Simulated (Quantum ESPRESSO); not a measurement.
# BaCoS2: parallel and opposed starts

Does BaCoS2 prefer parallel or opposed moments?

Calculated with Quantum ESPRESSO 7.5; LDA with U = 3.5 eV on Co d (ortho-atomic projectors); plane waves with GBRV 1.5 LDA potentials, no spin-orbit coupling.

## (1) The structure

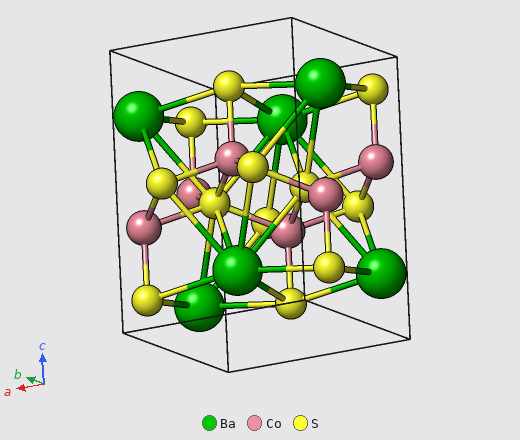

The starting structure, seen from a free direction (barium green, cobalt pink, sulfur yellow). This picture shows the conventional cell, with its axes. Some periodic images of atoms are drawn too.

The cell comes from the Crystallography Open Database.

## (2) Start 1: ferro ++

The signs are those of the starting moments on the seeded atoms, the atoms that are given a moment.

pw.in

```
&CONTROL
  calculation = 'scf'
  prefix = 'pwscf'
  outdir = './tmp'
  pseudo_dir = './pseudo'
  disk_io = 'nowf'
/
&SYSTEM
  ibrav = 0
  nat = 8
  ntyp = 3
  ecutwfc = 40
  ecutrho = 280
  nbnd = 54
  occupations = 'smearing'
  smearing = 'fd'
  degauss = 0.00367493
  nspin = 2
  starting_magnetization(1) = 0
  starting_magnetization(2) = 0.1765
  starting_magnetization(3) = 0
/
&ELECTRONS
  conv_thr = 1.6d-08
  electron_maxstep = 150
  mixing_beta = 0.3
/
ATOMIC_SPECIES
Ba    137.3270 ba_lda_v1.uspp.F.UPF
Co     58.9332 co_lda_v1.2.uspp.F.UPF
S      32.0600 s_lda_v1.4.uspp.F.UPF
CELL_PARAMETERS angstrom
   3.2206500000   -3.2463000000    0.0000000000
   3.2206500000    3.2463000000    0.0000000000
   0.0000000000    0.0000000000    8.9406000000
ATOMIC_POSITIONS crystal
Ba      0.7500000000    0.2500000000    0.1981000000
Ba      0.2500000000    0.7500000000    0.8019000000
Co      0.7500000000    0.2500000000    0.5932000000
Co      0.2500000000    0.7500000000    0.4068000000
S       0.7500000000    0.2500000000    0.8496000000
S       0.2500000000    0.7500000000    0.1504000000
S       0.7500000000    0.7500000000    0.5000000000
S       0.2500000000    0.2500000000    0.5000000000
K_POINTS automatic
4 4 2 0 0 0
HUBBARD {ortho-atomic}
U Co-3d 3.5000
```

Launch:

```sh
> OMP_NUM_THREADS=1 mpirun -n 4 pw.x -nk 4 -in pw.in > pw.out
```

Output:

```text
Program PWSCF v.7.5 starts

     Message from routine setup:
     using ibrav=0 with symmetry is DISCOURAGED, use correct ibrav instead

     K-points division:     npool     =       4
     Subspace diagonalization in iterative solution of the eigenvalue problem:

     G-vector sticks info
     --------------------
     sticks:   dense  smooth     PW     G-vecs:    dense   smooth      PW
     Sum        1657     949    281                99833    43153    6917

     Using Slab Decomposition

     bravais-lattice index     =            0
     lattice parameter (alat)  =       8.6415  a.u.
     unit-cell volume          =    1261.6109 (a.u.)^3
     number of atoms/cell      =            8
     number of atomic types    =            3
     number of electrons       =        78.00
     number of Kohn-Sham states=           54
     kinetic-energy cutoff     =      40.0000  Ry
     charge density cutoff     =     280.0000  Ry
     scf convergence threshold =      1.6E-08
     mixing beta               =       0.3000
     number of iterations used =            8  plain     mixing
     Exchange-correlation=  SLA  PZ   NOGX NOGC
                           (   1   1   0   0   0   0   0)
     Hubbard projectors: ortho-atomic
     Hubbard parameters of DFT+U (Dudarev formulation) in eV:
     U(Co-3d) =  3.5000

     Internal variables: lda_plus_u =T, lda_plus_u_kind = 0

     Internal variables: orbital_resolved =F, hub_pot_fix =F, apply_U = F

     celldm(1)=   8.641453  celldm(2)=   0.000000  celldm(3)=   0.000000
     celldm(4)=   0.000000  celldm(5)=   0.000000  celldm(6)=   0.000000

     crystal axes: (cart. coord. in units of alat)
               a(1) = (   0.704297  -0.709906   0.000000 )
               a(2) = (   0.704297   0.709906   0.000000 )
               a(3) = (   0.000000   0.000000   1.955144 )

     reciprocal axes: (cart. coord. in units 2 pi/alat)
               b(1) = (  0.709928 -0.704319  0.000000 )
               b(2) = (  0.709928  0.704319 -0.000000 )
               b(3) = ( -0.000000  0.000000  0.511471 )

     PseudoPot. # 1 for Ba read from file:
     ba_lda_v1.uspp.F.UPF
     Pseudo is Ultrasoft + core correction, Zval = 10.0
     Generated by new atomic code, or converted to UPF format
     Using radial grid of  907 points,  7 beta functions with:
                l(1) =   0
                l(2) =   0
                l(3) =   1
                l(4) =   1
                l(5) =   2
                l(6) =   2
                l(7) =   3
     Q(r) pseudized with  6 coefficients,  rinner =    1.700   1.700   1.700
                                                       1.700   1.700   1.700
                                                       1.700

     PseudoPot. # 2 for Co read from file:
     co_lda_v1.2.uspp.F.UPF
     Pseudo is Ultrasoft + core correction, Zval = 17.0
     Generated by new atomic code, or converted to UPF format
     Using radial grid of  863 points,  6 beta functions with:
                l(1) =   0
                l(2) =   0
                l(3) =   1
                l(4) =   1
                l(5) =   2
                l(6) =   2
     Q(r) pseudized with  8 coefficients,  rinner =    1.200   1.200   1.200
                                                       1.200   1.200

     PseudoPot. # 3 for S  read from file:
     s_lda_v1.4.uspp.F.UPF
     Pseudo is Ultrasoft + core correction, Zval =  6.0
     Generated by new atomic code, or converted to UPF format
     Using radial grid of  907 points,  6 beta functions with:
                l(1) =   0
                l(2) =   0
                l(3) =   1
                l(4) =   1
                l(5) =   2
                l(6) =   2
     Q(r) pseudized with  8 coefficients,  rinner =    1.300   1.300   1.300
                                                       1.300   1.300

     atomic species   valence    mass     pseudopotential
     Ba               10.00   137.32700     Ba( 1.00)
     Co               17.00    58.93320     Co( 1.00)
     S                 6.00    32.06000     S ( 1.00)

     Starting magnetic structure
     atomic species   magnetization
     Ba              0.000
     Co              0.176
     S               0.000

      8 Sym. Ops., with inversion, found ( 4 have fractional translation)

   Cartesian axes

     site n.     atom                  positions (alat units)
         1        Ba     tau(   1) = (   0.7042966  -0.3549529   0.3873140  )
         2        Ba     tau(   2) = (   0.7042966   0.3549529   1.5678300  )
         3        Co     tau(   3) = (   0.7042966  -0.3549529   1.1597914  )
         4        Co     tau(   4) = (   0.7042966   0.3549529   0.7953526  )
         5        S      tau(   5) = (   0.7042966  -0.3549529   1.6610903  )
         6        S      tau(   6) = (   0.7042966   0.3549529   0.2940537  )
         7        S      tau(   7) = (   1.0564449   0.0000000   0.9775720  )
         8        S      tau(   8) = (   0.3521483   0.0000000   0.9775720  )

     number of k points=    14  Fermi-Dirac smearing, width (Ry)=  0.0037
                       cart. coord. in units 2pi/alat
        k(    1) = (   0.0000000   0.0000000   0.0000000), wk =   0.0312500
        k(    2) = (   0.0000000   0.0000000  -0.2557356), wk =   0.0312500
        k(    3) = (   0.1774820   0.1760797   0.0000000), wk =   0.1250000
        k(    4) = (   0.1774820   0.1760797  -0.2557356), wk =   0.1250000
        k(    5) = (  -0.3549641  -0.3521594   0.0000000), wk =   0.0625000
        [... 9 further k-points ...]

     Dense  grid:    99833 G-vectors     FFT dimensions: (  48,  48,  90)

     Smooth grid:    43153 G-vectors     FFT dimensions: (  36,  36,  72)

     Check: negative core charge=   -0.000011
     Generating pointlists ...
     new r_m :   0.2811 (alat units)  2.4288 (a.u.) for type    1
     new r_m :   0.2068 (alat units)  1.7869 (a.u.) for type    2
     new r_m :   0.2068 (alat units)  1.7869 (a.u.) for type    3

     Initial potential from superposition of free atoms

     starting charge      75.9744, renormalised to      78.0000

     negative rho (up, down):  1.016E-01 1.016E-01

     STARTING HUBBARD OCCUPATIONS:

     =================== HUBBARD OCCUPATIONS ===================
     ------------------------ ATOM    3 ------------------------
     Tr[ns(  3)] (up, down, total) =   5.00000  2.00000  7.00000
     Atomic magnetic moment for atom   3 =   3.00000
     [... lines left out ...]
     ------------------------ ATOM    4 ------------------------
     Tr[ns(  4)] (up, down, total) =   5.00000  2.00000  7.00000
     Atomic magnetic moment for atom   4 =   3.00000
     [... lines left out ...]
     Number of occupied Hubbard levels =   14.0000

     Atomic wfc used for Hubbard projectors are orthogonalized

     Starting wfcs are   68 randomized atomic wfcs

     Self-consistent Calculation

     iteration #  1     ecut=    40.00 Ry     beta= 0.30
     Davidson diagonalization with overlap
     ethr =  1.00E-02,  avg # of iterations =  3.8

     =================== HUBBARD OCCUPATIONS ===================
     ------------------------ ATOM    3 ------------------------
     Tr[ns(  3)] (up, down, total) =   4.74735  1.31020  6.05754
     Atomic magnetic moment for atom   3 =   3.43715
     [... lines left out ...]
     ------------------------ ATOM    4 ------------------------
     Tr[ns(  4)] (up, down, total) =   4.74735  1.31020  6.05754
     Atomic magnetic moment for atom   4 =   3.43715
     [... lines left out ...]
     Number of occupied Hubbard levels =   12.1151

     negative rho (up, down):  9.767E-02 9.733E-02

     total energy              =    -832.10334109 Ry
     estimated scf accuracy    <       6.32440351 Ry

     total magnetization       =     6.62 Bohr mag/cell
     absolute magnetization    =     7.48 Bohr mag/cell

     iteration #  2     ecut=    40.00 Ry     beta= 0.30
     Davidson diagonalization with overlap
     ethr =  8.11E-03,  avg # of iterations =  2.6

     negative rho (up, down):  9.673E-02 9.648E-02

     total energy              =    -832.68989775 Ry
     estimated scf accuracy    <      12.97416224 Ry

     total magnetization       =     1.54 Bohr mag/cell
     absolute magnetization    =     1.79 Bohr mag/cell

     iteration #  3     ecut=    40.00 Ry     beta= 0.30
     Davidson diagonalization with overlap
     ethr =  8.11E-03,  avg # of iterations =  1.6

     negative rho (up, down):  9.518E-02 9.478E-02

     total energy              =    -833.94052238 Ry
     estimated scf accuracy    <       0.55244824 Ry

     total magnetization       =     5.77 Bohr mag/cell
     absolute magnetization    =     6.06 Bohr mag/cell

     [... further iterations left out ...]

     iteration # 41     ecut=    40.00 Ry     beta= 0.30
     Davidson diagonalization with overlap
     ethr =  1.25E-09,  avg # of iterations =  1.8

     negative rho (up, down):  9.082E-02 9.101E-02

     total energy              =    -834.10263561 Ry
     estimated scf accuracy    <       0.00000015 Ry

     total magnetization       =     5.25 Bohr mag/cell
     absolute magnetization    =     5.31 Bohr mag/cell

     iteration # 42     ecut=    40.00 Ry     beta= 0.30
     Davidson diagonalization with overlap
     ethr =  1.88E-10,  avg # of iterations =  3.1

     negative rho (up, down):  9.082E-02 9.101E-02

     total energy              =    -834.10263581 Ry
     estimated scf accuracy    <       0.00000007 Ry

     total magnetization       =     5.25 Bohr mag/cell
     absolute magnetization    =     5.31 Bohr mag/cell

     iteration # 43     ecut=    40.00 Ry     beta= 0.30
     Davidson diagonalization with overlap
     ethr =  8.58E-11,  avg # of iterations =  2.7

     negative rho (up, down):  9.082E-02 9.101E-02

     total energy              =    -834.10263593 Ry
     estimated scf accuracy    <       0.00000002 Ry

     total magnetization       =     5.25 Bohr mag/cell
     absolute magnetization    =     5.31 Bohr mag/cell

     iteration # 44     ecut=    40.00 Ry     beta= 0.30
     Davidson diagonalization with overlap
     ethr =  2.72E-11,  avg # of iterations =  2.4

     negative rho (up, down):  9.082E-02 9.101E-02

     Magnetic moment per site  (integrated on atomic sphere of radius R)
     atom   1 (R=0.281)  charge=  7.3850  magn=  0.0047
     atom   2 (R=0.281)  charge=  7.3850  magn=  0.0047
     atom   3 (R=0.207)  charge= 15.0183  magn=  2.2184
     atom   4 (R=0.207)  charge= 15.0183  magn=  2.2184
     atom   5 (R=0.207)  charge=  3.7685  magn=  0.0979
     atom   6 (R=0.207)  charge=  3.7685  magn=  0.0979
     atom   7 (R=0.207)  charge=  3.7628  magn=  0.0871
     atom   8 (R=0.207)  charge=  3.7628  magn=  0.0871

     End of self-consistent calculation

     =================== HUBBARD OCCUPATIONS ===================
     ------------------------ ATOM    3 ------------------------
     Tr[ns(  3)] (up, down, total) =   4.89389  2.62261  7.51650
     Atomic magnetic moment for atom   3 =   2.27128
     [... lines left out ...]
     ------------------------ ATOM    4 ------------------------
     Tr[ns(  4)] (up, down, total) =   4.89389  2.62261  7.51650
     Atomic magnetic moment for atom   4 =   2.27128
     [... lines left out ...]
     Number of occupied Hubbard levels =   15.0330

     [... lines left out ...]
     the Fermi energy is     8.3768 ev

!    total energy              =    -834.10263597 Ry
     estimated scf accuracy    <          1.3E-09 Ry
     smearing contrib. (-TS)   =      -0.00280718 Ry
     internal energy E=F+TS    =    -834.09982879 Ry

     The total energy is F=E-TS. E is the sum of the following terms:
     one-electron contribution =    -691.95929887 Ry
     hartree contribution      =     376.97673882 Ry
     xc contribution           =    -153.72878996 Ry
     ewald contribution        =    -365.59050443 Ry
     Hubbard energy            =       0.20202565 Ry

     total magnetization       =     5.25 Bohr mag/cell
     absolute magnetization    =     5.31 Bohr mag/cell

     convergence has been achieved in  44 iterations

=------------------------------------------------------------------------------=
   JOB DONE.
=------------------------------------------------------------------------------=
```

Run time: 2.5 min. Hardware: 4 MPI ranks of Intel Xeon Platinum 8488C (Sapphire Rapids), shared host; peak memory 1.2 GiB; 10 min of CPU time.

Spin moment in the atom's sphere by atom:

```csv
atom,spin moment in the atom's sphere (μB)
Ba1,0.00
Ba2,0.00
Co3,2.22
Co4,2.22
S5,0.10
S6,0.10
S7,0.09
S8,0.09
```

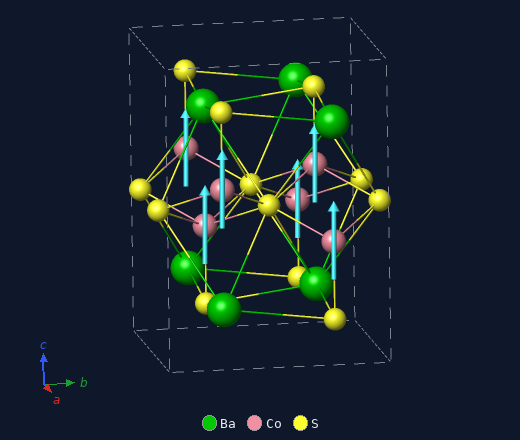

Spin moment in the atom's sphere as arrows, the longest 2.22 μB. Up and down stand for the sign. Arrows give size and sign along the axis of quantisation, drawn up and down the page. Some periodic images of atoms are drawn too.

Numbers from this step:

```yaml
smearing_term_ts: 0.03819 eV
magnetization: 5.251 μB
absolute_magnetization: 5.306 μB
final_state: ferromagnetic
```

[end of part 1 of 2]

[Logs and program files are shortened in this print: banners, set-up blocks, solver, clock and traceback lines can be left out without a mark of their own.]

[Logs are printed without paths, hosts, clocks, repeated set-up lines and the standing remarks that a program may print on its own settings, such as how far it seeks lower states.]

[Hosts, paths, dates, database ids (printed as entryN), source tags and the programs' standing remarks are cut or masked in the printed files.]

[Where a cell is said to come from a database of computed structures, the database is the Materials Project.]
